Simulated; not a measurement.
# BN seen along its three axes

BN (space group P6̄m2, No. 187), a = 2.504 Å and c = 6.993 Å. Cell and atoms were relaxed with PBEsol.

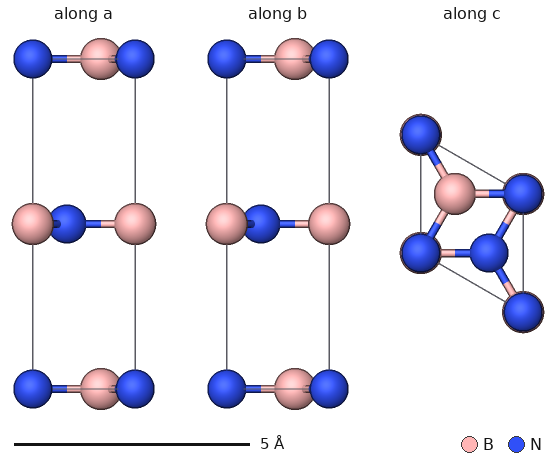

Down c the outline of the cell is a rhombus with angles of 60° and 120°, 2.50 Å on a side. The other two views show the cell's height c = 6.99 Å.

Atoms that lie behind one another merge in such a view: the 15 balls drawn show at 9 places down a, 9 places down b and 6 places down c.

This is not the usual form of BN, which has the space group P6₃/mmc.

The run (cell relaxation, PBEsol, BN, 4 atoms, k-mesh 9×9×4, cutoff 420 eV) took 3.9 s on 4 threads of Arm Neoverse V2, shared host.
